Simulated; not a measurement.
## C₂H₂Zn: single-point calculation

System: C₂H₂Zn.
Method: RKS RPBE-d3bjatm/6-31G.

Some settings of this run were made unusual or wrong on purpose. The geometry comes from this level: PBE0-D4/def2-TZVP. Figures and captions count atoms from 1; the log counts them from 0 in places.

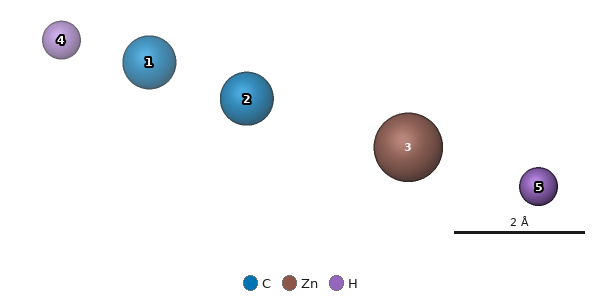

**Figure 1.** The input geometry (ball-and-stick view, seen at an oblique angle; atoms are numbered from 1 in the order of the input). Sticks are drawn by distance; a stretched bond gets none, so the picture shows separate pieces.

Input file:
```yaml
crystal:
  periodic: [false, false, false]
  atoms:
    - {symbol: C, position_ang: [-2.350988, 1.212314, 1.283874]}
    - {symbol: C, position_ang: [-0.557623, 0.233382, 0.380984]}
    - {symbol: Zn, position_ang: [2.296338, -1.185302, -1.176033]}
    - {symbol: H, position_ang: [-4.011726, 1.939330, 2.101718]}
    - {symbol: H, position_ang: [4.649582, -2.339889, -2.412605]}
basis:
  gaussian: {orbitals: 6-31G, point_charges: [{charge: 1.00, position_ang: [6.694, 0.873, 0.674]}]}
hamiltonian: {xc: {name: RPBE}, dispersion: d3bjatm}
scf: {lower_state_search: off}
output: {forces: true}
```

Run on 2 threads of Arm Neoverse V1, 23 GiB of memory available, shared host.

Command:
```bash
dft run in.yaml --threads 2 --pin off --events-out ev --progress --plain --max-ram 4352MiB
```

Output:
```
Functional definition: RPBE
  name "RPBE"
  cite "Hammer, Hansen & Nørskov, Phys. Rev. B 59, 7413 (1999) doi:10.1103/PhysRevB.59.7413"
  cite "Perdew, Burke & Ernzerhof, Phys. Rev. Lett. 77, 3865 (1996) doi:10.1103/PhysRevLett.77.3865"
  parameter kappa = 0.804
  parameter beta = 0.06672455060314922
  exchange = rpbe_x(kappa = kappa, mu = beta*pi^2/3)
  correlation = pbe_c(beta = beta)
these checks for a lower state are left out or cut short: stability, starts, cluster_reference, orbital_swaps, neighbouring_geometries, increment
606 factors; integrals over basis functions are off by at most 6.8e-4 eV
mean field evaluation 1: about -50484.9994 eV, gradient 4.8e1 eV
mean field evaluation 2: about -50285.1119 eV, gradient 1.3e2 eV
mean field evaluation 4: about -50454.0349 eV, gradient 9.9e1 eV
mean field evaluation 8: about -50496.8024 eV, gradient 1.1e0 eV
mean field evaluation 16: about -50496.8148 eV, gradient 1.6e-5 eV
mean field -50496.81484286 eV, -1855.7237175048 hartree, gradient 2.6e-6 eV, S^2 0.000000; 0 other end points of the search recorded, 0 dependent functions left out
the calculation of the forces begins
reference -50496.81488659 eV, -1855.7237191115 hartree; 22, 22 occupied and 29, 29 virtual orbitals, 606 factors
Total energy: -50497.12586925 eV, -1855.7351475137 hartree
Atom 0 at    -2.350988     1.212314     1.283874 Å, force     1.551219    -0.226430    -0.908167 eV/Å
Atom 1 at    -0.557623     0.233382     0.380984 Å, force    -3.420893     1.198344     1.815009 eV/Å
Atom 2 at     2.296338    -1.185302    -1.176033 Å, force     0.407659    -0.060924    -0.284920 eV/Å
Atom 3 at    -4.011726     1.939330     2.101718 Å, force     2.195272    -1.286939    -1.048130 eV/Å
Atom 4 at     4.649582    -2.339889    -2.412605 Å, force    -0.720327     0.427075     0.476781 eV/Å
Dipole moment:    -0.798377     0.150238     0.228386 e Å
Checks for a lower state left out: stability, starts, cluster_reference, orbital_swaps, neighbouring_geometries, increment
```

What the run reported:

| quantity | value |
| --- | --- |
| outcome | converged |
| total energy | −50497.1259 eV |
| mean-field energy | −50496.8149 eV |
| dispersion energy | −0.3110 eV |
| largest force (length of the vector) | 4.054 eV/Å |
| dipole moment | 4.05 D |
| wall time | 1.1 s (CPU time 1.8 s) |
| peak memory | 0.32 GiB |

Diagnosis:

The input was spoiled on purpose: the coordinates are scaled as if typed in the wrong unit. The program still converged, but the numbers can't be taken as results for the intended system.
